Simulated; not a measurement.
# The two refractive indices of PbI₂

PbI₂, trigonal, space group P3̄m1 (No. 164); a = 4.555 Å and c = 6.977 Å. The program computed the response with LDA, for independent particles, on a mesh of 9 × 9 × 4 k-points.

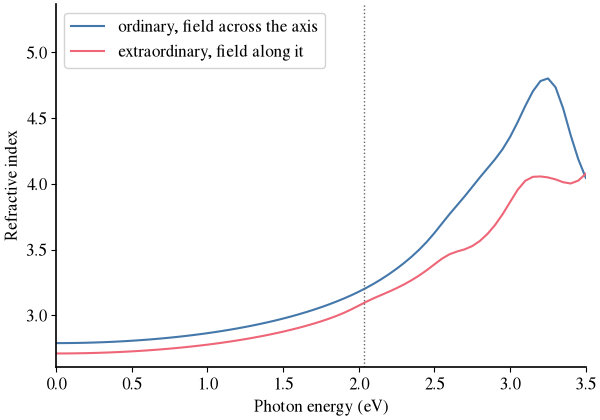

| photon energy (eV) | ordinary | extraordinary | difference |
| --- | --- | --- | --- |
| 0 | 2.788 | 2.709 | −0.079 |
| 1 | 2.864 | 2.776 | −0.088 |

In this calculation the crystal is optically negative below the gap: light polarised along the optic axis sees the lower index, and the difference far below the gap is −0.079. At 1.9 eV, just below the smallest vertical gap on the mesh of 2.04 eV, it is −0.109. The dotted line marks that gap. The run leaves out local fields, which act differently on the two directions, so the difference may come out otherwise with them.

Small bumps, above all near the onset, can be left over from the k-mesh. Excitons, which would raise the index near the gap, are left out. Two errors of the gap work against each other: LDA as a rule makes it too small, and leaving out spin–orbit coupling, which is sizeable for Pb and I, as a rule makes it too large.

The run (SCF and optical response, LDA, PbI2, 3 atoms, k-mesh 6×6×4, cutoff 420 eV, dense mesh 9×9×4) took 53 s on 4 threads of Intel Xeon Platinum 8488C (Sapphire Rapids), shared host.
